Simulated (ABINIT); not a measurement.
**MgTe (F-43m): a self-consistent loop beyond G0W0, cycle by cycle**

How far does self-consistency move the gap of MgTe (F-43m)?

Main program and level: ABINIT 10.8.3; LDA and many-body steps on it, plane waves.

**1. Starting point**

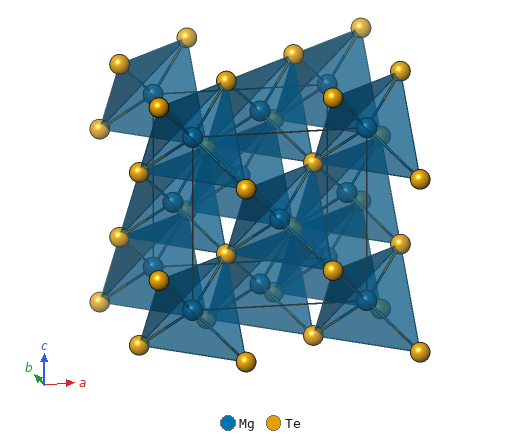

The cell as given, slightly off an axis (magnesium blue, tellurium orange). This picture shows the conventional cell, with its axes. Some periodic images of atoms are drawn too.

The cell and positions are those that the Materials Project relaxed with its own functionals (PBE, PBE+U or r2SCAN), kept fixed. Spin-orbit coupling is left out unless a step names it.

**2. Empty states on the mesh, 4×4×4 mesh, 48 bands**

This step: ABINIT 10.8.3; DFT, LDA, plane waves, norm-conserving pseudopotentials.

The sums over transitions need many empty states on a uniform mesh; this step solves for them.

Contents of run.abi:

```
acell 3*1.0 Angstrom
rprim 
  0.000000000000 3.231998823900 3.231998823900
  3.231998823900 0.000000000000 3.231998823900
  3.231998823900 3.231998823900 0.000000000000
ntypat 2
znucl 12 52
natom 2
typat 1 2
xred 
  0.000000000000 0.000000000000 0.000000000000
  0.750000000000 0.750000000000 0.750000000000
pp_dirpath "pseudos"
pseudos "Mg.upf, Te.upf"
ecut 39
ngkpt 4 4 4
nshiftk 1
shiftk 0 0 0
kptopt 1
chksymbreak 0
iscf -2
irdden 1
istwfk *1
nband 48
nbdbuf 4
tolwfr 1e-09
nstep 60
prtvol 0
indata_prefix "in"
outdata_prefix "out"
tmpdata_prefix "tmp"
```

Launch:

```bash
OMP_NUM_THREADS=1 mpirun -n 4 abinit run.abi > log
```

Numbers of over 12 decimals in the logs are rounded to 6 here.

The program printed:

```text
.Version 10.8.3 of ABINIT. v10.8.2 released Aug 2026.

 Symmetries : space group F-4 3 m (#216); Bravais cF (face-center cubic)
[... echo of the input left out ...]
== DATASET  1 ==================================================================
-   mpi_nproc: 4, omp_nthreads: 1 (-1 if OMP is not activated)

--- !DatasetInfo
iteration_state: {dtset: 1, }
dimensions: {natom: 2, nkpt: 8, mband: 48, nsppol: 1, nspinor: 1, nspden: 1, mpw: 5346, }
cutoff_energies: {ecut:  39.0, pawecutdg:  -1.0, }
[...]
0.87337    0.87337    0.89320    0.89320    0.89320    0.89948    0.89948    1.13395
   1.16888    1.16888    1.16888    1.20529    1.23832    1.23832    1.23832    1.26893
 prteigrs : prtvol=0 or 1, do not print more k-points.

== END DATASET(S) ==============================================================
================================================================================

 -outvars: echo values of variables after computation  --------
            nband          48
             nkpt           8
          spgroup         216
 [... the other variables as echoed above ...]

 Calculation completed.
```

The job ended after 12 s (4 MPI ranks of Arm Neoverse V1, shared host; peak memory 0.31 GiB).

Numbers from this step:

| Property | Result |
| --- | --- |
| gap | 2.179 eV |
| k of the valence top | 0, 0, 0 |
| k of the conduction bottom | 0, 0, 0 |
| least direct gap | 2.179 eV |
| k points computed | 8 |
| lowest point of the top converged band, above the valence top | 26.82 eV |

On this mesh the gap is 2.179 eV.

The density comes from a self-consistent run that is not shown.

**3. Screening, 4×4×4 mesh, 44 bands, screening to 87.1 eV**

The RPA dielectric matrix is built and inverted for each q.

This step: RPA screening on LDA, plane waves, norm-conserving pseudopotentials.

run.abi, as its differences from that of step 2:

```diff
@@ -20,10 +20,11 @@
 chksymbreak 0
-iscf -2
-irdden 1
 istwfk *1
-nband 48
-nbdbuf 4
-tolwfr 1e-09
-nstep 60
-prtvol 0
+occopt 1
+irdwfk 1
+optdriver 3
+nband 44
+ecuteps 3.2
+inclvkb 2
+awtr 1
+symchi 1
 indata_prefix "in"
```

The program printed:

```text
.Version 10.8.3 of ABINIT. v10.8.2 released Aug 2026.

 Symmetries : space group F-4 3 m (#216); Bravais cF (face-center cubic)
[... echo of the input left out ...]
== DATASET  1 ==================================================================
-   mpi_nproc: 4, omp_nthreads: 1 (-1 if OMP is not activated)

--- !DatasetInfo
iteration_state: {dtset: 1, }
dimensions: {natom: 2, nkpt: 8, mband: 44, nsppol: 1, nspinor: 1, nspden: 1, mpw: 5346, }
cutoff_energies: {ecut:  39.0, pawecutdg:  -1.0, }
electrons: {nelect:   3.40000000E+01, charge:   0.00000000E+00, occopt:   1.00000000E+00, tsmear:   1.00000000E-02, }

 SCREENING: Calculation of the susceptibility and dielectric matrices

 Based on a program developped by R.W. Godby, V. Olevano, G. Onida, and L. Reining.
 Incorporated in ABINIT by V. Olevano, G.-M. Rignanese, and M. Torrent.
.Using double precision arithmetic ; gwpc =  8

[... cell and pseudopotentials left out ...]
--------------------------------------------------------------------------------

 ==== K-mesh for the wavefunctions ====
 Number of points in the irreducible wedge :     8
[... list of points left out ...]
 Together with 24 symmetry operations and time-reversal symmetry
 yields    64 points in the full Brillouin Zone.

 ==== Q-mesh for the screening function ====
 Number of points in the irreducible wedge :     8
[... list of points left out ...]
 Together with 24 symmetry operations and time-reversal symmetry
 yields    64 points in the full Brillouin Zone.

 setmesh: FFT mesh size selected  =    32x   32x   32
          total number of points  =        32768

 vcoul_init : cutoff-mode = AUXILIARY_FUNCTION
 q-points for optical limit:   1
     1)      0.000010    0.000020    0.000030

- screening: taking advantage of time-reversal symmetry
- Maximum band index for partially occupied states nbvw = 17
- Remaining bands to be divided among processors   nbcw = 27
- Number of bands treated by each node ~6

 Number of electrons calculated from density =   34.0000; Expected =   34.0000
 average of density, n =  0.074617
 r_s =    1.4735
 omega_plasma =   26.3497 [eV]

 calculating chi0 at frequencies [eV] :
  1    0.000000E+00    0.000000E+00
  2    0.000000E+00    2.634966E+01

--------------------------------------------------------------------------------
  q-point number  1        q = ( 0.000000, 0.000000, 0.000000) [r.l.u.]
--------------------------------------------------------------------------------
[... chi0 elements left out ...]
 For q-point:  0.000010 0.000020 0.000030
  dielectric constant =   6.5642
  dielectric constant without local fields =   7.7191

  Average fulfillment of the sum rule on Im[epsilon] for q-point    1 :     22.95  [%]
[... wings left out ...]
  q-point number  2        q = ( 0.250000, 0.000000, 0.000000) [r.l.u.]
--------------------------------------------------------------------------------
[... chi0 elements left out ...]
  Average fulfillment of the sum rule on Im[epsilon] for q-point    2 :     31.30  [%]

 [... 6 further q-points ...]
```

Run time: 12 s. Hardware: 4 MPI ranks; peak memory 0.82 GiB.

This step gave:

```yaml
eps_infinity_with_local_fields_on_this_mesh_along_the_program_s_q_direction: 6.564
the_same_without_local_fields: 7.719
plasma_frequency: 26.35 eV
plane_waves_in_the_screening_matrix: 137
```

Local fields lower ε∞ by 15 %.

**4. G0W0**

The self-energy is evaluated for the states that the input lists, and the levels follow from it, in one-shot runs by the linearised quasiparticle equation.

This step: G0W0 on LDA, plane waves, norm-conserving pseudopotentials.

run.abi, as its differences from that of step 3:

```diff
@@ -23,8 +23,15 @@
 irdwfk 1
-optdriver 3
+optdriver 4
 nband 44
+gwcalctyp 0
+ecutsigx 39
+symsigma 1
+nkptgw 1
+kptgw 
+  0.0000000000 0.0000000000 0.0000000000
+bdgw 
+  15 21
 ecuteps 3.2
-inclvkb 2
-awtr 1
-symchi 1
+irdscr 1
+ppmodel 1
 indata_prefix "in"
```

The program printed:

```text
.Version 10.8.3 of ABINIT. v10.8.2 released Aug 2026.

 Symmetries : space group F-4 3 m (#216); Bravais cF (face-center cubic)
[... echo of the input left out ...]
== DATASET  1 ==================================================================
-   mpi_nproc: 4, omp_nthreads: 1 (-1 if OMP is not activated)

--- !DatasetInfo
iteration_state: {dtset: 1, }
dimensions: {natom: 2, nkpt: 8, mband: 44, nsppol: 1, nspinor: 1, nspden: 1, mpw: 5346, }
cutoff_energies: {ecut:  39.0, pawecutdg:  -1.0, }
electrons: {nelect:   3.40000000E+01, charge:   0.00000000E+00, occopt:   1.00000000E+00, tsmear:   1.00000000E-02, }

 SIGMA: Calculation of the GW corrections

 Based on a program developped by R.W. Godby, V. Olevano, G. Onida, and L. Reining.
 Incorporated in ABINIT by V. Olevano, G.-M. Rignanese, and M. Torrent.
.Using double precision arithmetic ; gwpc =  8

[... cell and pseudopotentials left out ...]
--------------------------------------------------------------------------------

 ==== K-mesh for the wavefunctions ====
 Number of points in the irreducible wedge :     8
[... list of points left out ...]
 Together with 24 symmetry operations and time-reversal symmetry
 yields    64 points in the full Brillouin Zone.

 ==== Q-mesh for screening function ====
 Number of points in the irreducible wedge :     8
[... list of points left out ...]
 Together with 24 symmetry operations and time-reversal symmetry
 yields    64 points in the full Brillouin Zone.

 vcoul_init : cutoff-mode = AUXILIARY_FUNCTION
 q-points for optical limit:   1
     1)      0.000010    0.000020    0.000030
 setmesh: FFT mesh size selected  =    50x   50x   50
          total number of points  =       125000

 Number of electrons calculated from density =   34.0000; Expected =   34.0000
 average of density, n =  0.074617
 r_s =    1.4735
 omega_plasma =   26.3497 [eV]

 === KS Band Gaps ===
  >>>> For spin  1
   Minimum direct gap =   2.1792 [eV], located at k-point      :   0.0000  0.0000  0.0000
   Fundamental gap    =   2.1792 [eV], Top of valence bands at :   0.0000  0.0000  0.0000
                                       Bottom of conduction at :   0.0000  0.0000  0.0000
 SIGMA fundamental parameters:
 PLASMON POLE MODEL  1
 number of plane-waves for SigmaX                 5209
 number of plane-waves for SigmaC and W            137
 number of plane-waves for wavefunctions          5209
 number of bands                                    44
 number of independent spin polarizations            1
 number of spinorial components                      1
 number of k-points in IBZ                           8
 number of q-points in IBZ                           8
 number of symmetry operations                      24
 number of k-points in BZ                           64
 number of q-points in BZ                           64
 number of frequencies for dSigma/dE                 9
 frequency step for dSigma/dE [eV]                0.25
 number of omega for Sigma on real axis              0
 max omega for Sigma on real axis  [eV]           0.00
 zcut for avoiding poles [eV]                     0.10

 EPSILON^-1 parameters (SCR file):
 dimension of the eps^-1 matrix on file            137
 dimension of the eps^-1 matrix used               137
 number of plane-waves for wavefunctions          5209
 number of bands                                    44
 number of q-points in IBZ                           8
 number of frequencies                               2
 number of real frequencies                          1
 number of imag frequencies                          1

 matrix elements of self-energy operator (all in [eV])

 Perturbative Calculation

--- !SelfEnergy_ee
iteration_state: {dtset: 1, }
kpoint     : [   0.000,    0.000,    0.000, ]
spin       : 1
KS_gap     :    2.179
QP_gap     :    3.327
Delta_QP_KS:    1.148
data: !SigmaeeData |
     Band     E0 <VxcDFT>   SigX SigC(E0)      Z dSigC/dE  Sig(E)    E-E0       E
       15   2.493 -12.856 -14.868   1.916   0.790  -0.266 -12.931  -0.076   2.417
       16   2.493 -12.856 -14.868   1.916   0.790  -0.266 -12.931  -0.076   2.417
       17   2.493 -12.856 -14.868   1.916   0.790  -0.266 -12.931  -0.076   2.417
       18   4.672 -10.278  -6.103  -2.854   0.812  -0.232  -9.206   1.072   5.744
       19   7.903  -9.368  -4.708  -3.393   0.800  -0.251  -8.355   1.014   8.917
       20   7.903  -9.368  -4.708  -3.393   0.800  -0.251  -8.355   1.014   8.917
       21   7.903  -9.368  -4.708  -3.393   0.800  -0.251  -8.355   1.014   8.917

== END DATASET(S) ==============================================================
================================================================================

 -outvars: echo values of variables after computation  --------
           etotal      0.0000000000E+00
            nband          44
             nkpt           8
          spgroup         216
 [... the other variables as echoed above ...]

 Calculation completed.
```

Elapsed: 3.9 s, on 4 MPI ranks; peak memory 0.88 GiB; 15 s of CPU time.

This step gave:

```
G0W0 gap on the points computed              : 3.327 eV
starting gap on the mesh                     : 2.179 eV
k of the valence top                         : 0, 0, 0
k of the conduction bottom                   : 0, 0, 0
Z at the valence top                         : 0.79
Z at the conduction bottom                   : 0.812
least direct G0W0 gap on the computed points : 3.327 eV
```

The gap on the mesh goes from 2.18 eV to 3.33 eV, a correction of +1.15 eV.

**5. QSGW, cycle 1**

This step: QSGW on LDA, plane waves, norm-conserving pseudopotentials.

run.abi, as its differences from that of step 4:

```diff
@@ -25,10 +25,24 @@
 nband 44
-gwcalctyp 0
+gwcalctyp 28
 ecutsigx 39
-symsigma 1
-nkptgw 1
+symsigma 0
+nkptgw 8
 kptgw 
   0.0000000000 0.0000000000 0.0000000000
+  0.2500000000 0.0000000000 0.0000000000
+  0.5000000000 0.0000000000 0.0000000000
+  0.2500000000 0.2500000000 0.0000000000
+  0.5000000000 0.2500000000 0.0000000000
+  -0.2500000000 0.2500000000 0.0000000000
+  0.5000000000 0.5000000000 0.0000000000
+  -0.2500000000 0.5000000000 0.2500000000
 bdgw 
-  15 21
+  15 24
+  15 24
+  15 24
+  15 24
+  15 24
+  15 24
+  15 24
+  15 24
 ecuteps 3.2
@@ -36,2 +50,3 @@
 ppmodel 1
+rhoqpmix 0.3
 indata_prefix "in"
```

The program printed:

```text
.Version 10.8.3 of ABINIT. v10.8.2 released Aug 2026.

 Symmetries : space group F-4 3 m (#216); Bravais cF (face-center cubic)
[... echo of the input left out ...]
== DATASET  1 ==================================================================
-   mpi_nproc: 4, omp_nthreads: 1 (-1 if OMP is not activated)

--- !DatasetInfo
iteration_state: {dtset: 1, }
dimensions: {natom: 2, nkpt: 8, mband: 44, nsppol: 1, nspinor: 1, nspden: 1, mpw: 5346, }
cutoff_energies: {ecut:  39.0, pawecutdg:  -1.0, }
electrons: {nelect:   3.40000000E+01, charge:   0.00000000E+00, occopt:   1.00000000E+00, tsmear:   1.00000000E-02, }

 SIGMA: Calculation of the GW corrections

 Based on a program developped by R.W. Godby, V. Olevano, G. Onida, and L. Reining.
 Incorporated in ABINIT by V. Olevano, G.-M. Rignanese, and M. Torrent.
.Using double precision arithmetic ; gwpc =  8

[... cell and pseudopotentials left out ...]
--------------------------------------------------------------------------------

 ==== K-mesh for the wavefunctions ====
 Number of points in the irreducible wedge :     8
[... list of points left out ...]
 Together with 24 symmetry operations and time-reversal symmetry
 yields    64 points in the full Brillouin Zone.

 ==== Q-mesh for screening function ====
 Number of points in the irreducible wedge :     8
[... list of points left out ...]
 Together with 24 symmetry operations and time-reversal symmetry
 yields    64 points in the full Brillouin Zone.

 vcoul_init : cutoff-mode = AUXILIARY_FUNCTION
 q-points for optical limit:   1
     1)      0.000010    0.000020    0.000030
 setmesh: FFT mesh size selected  =    50x   50x   50
          total number of points  =       125000

 Number of electrons calculated from density =   34.0000; Expected =   34.0000
[...]
spin       : 1
KS_gap     :    3.908
QP_gap     :    5.040
Delta_QP_KS:    1.132
data: !SigmaeeData |
     Band     E_DFT   <VxcDFT>   E(N-1)  <Hhartree>   SigX  SigC[E(N-1)]    Z     dSigC/dE  Sig[E(N)]  DeltaE  E(N)_pert E(N)_diago
[...]
--- !SelfEnergy_ee
iteration_state: {dtset: 1, }
kpoint     : [  -0.250,    0.500,    0.250, ]
spin       : 1
KS_gap     :    5.937
QP_gap     :    7.309
Delta_QP_KS:    1.372
data: !SigmaeeData |
     Band     E_DFT   <VxcDFT>   E(N-1)  <Hhartree>   SigX  SigC[E(N-1)]    Z     dSigC/dE  Sig[E(N)]  DeltaE  E(N)_pert E(N)_diago
[...]
23    13.462    -9.098    13.462    22.560    -3.433    -4.268     1.000     0.000    -7.701     1.398    14.860    14.897
       24    13.804   -11.215    13.804    25.020    -5.208    -4.134     1.000     0.000    -9.342     1.873    15.678    15.684

 New Fermi energy :        1.537782E-01 Ha ,    4.184517E+00 eV

 === QP Band Gaps ===
  >>>> For spin  1
   Minimum direct gap =   3.5761 [eV], located at k-point      :   0.0000  0.0000  0.0000
   Fundamental gap    =   3.5761 [eV], Top of valence bands at :   0.0000  0.0000  0.0000
                                       Bottom of conduction at :   0.0000  0.0000  0.0000

 writing QP data on file : out_QPS

 Convergence of QP corrections
 >>>>> For spin  1 <<<<<
.  kptgw no:  1; Maximum DeltaE = (   0.000   0.000) for band index:  4
.  kptgw no:  2; Maximum DeltaE = (  -0.096  -0.000) for band index:  7
.  kptgw no:  3; Maximum DeltaE = (   1.306   0.000) for band index:  8
[...]
.  kptgw no:  7; Maximum DeltaE = (   1.233   0.000) for band index:  8
.  kptgw no:  8; Maximum DeltaE = (   1.539  -0.011) for band index: 10

== END DATASET(S) ==============================================================
================================================================================

 -outvars: echo values of variables after computation  --------
           etotal      0.0000000000E+00
            nband          44
             nkpt           8
          spgroup         216
 [... the other variables as echoed above ...]

 Calculation completed.
```

Elapsed: 80 s, on 4 MPI ranks; peak memory 1.5 GiB.

This step gave:

| Item | Value |
| --- | --- |
| quasiparticle gap on the mesh | 3.577 eV |
| gap of the density functional on the mesh | 2.179 eV |
| k of the valence top | 0, 0, 0 |
| k of the conduction bottom | 0, 0, 0 |
| Z at the valence top | 1 |
| Z at the conduction bottom | 1 |
| least direct quasiparticle gap on the computed points | 3.577 eV |

Against G0W0 in ABINIT (4×4×4 mesh, 44 bands, screening to 87.1 eV, Godby-Needs plasmon pole), the gap moves by +0.250 eV.

(Continued in part 2 of 3.)

[Paths, hosts, dates, memory and timing lines, banners, echoed tables and standing remarks are left out of the program output.]

[Logs are printed without paths, hosts, clocks, repeated set-up lines and the standing remarks that a program may print on its own settings, such as how far it seeks lower states.]

[Runs of the session that timed out or met a known fault of the program may be left out.]

[Hosts, paths, dates, database ids (printed as entryN), source tags and the programs' standing remarks are cut or masked in the printed files.]

[G0W0 gaps are taken among the corrected bands and points alone; a level outside them can change the order at an edge.]

[Where the unnamed code stands beside ABINIT at settings called matched, ABINIT's density can come from a denser mesh and the files from another edition; pairs whose starting gaps differed by over 0.03 eV were left out, so agreement reads better than it is.]
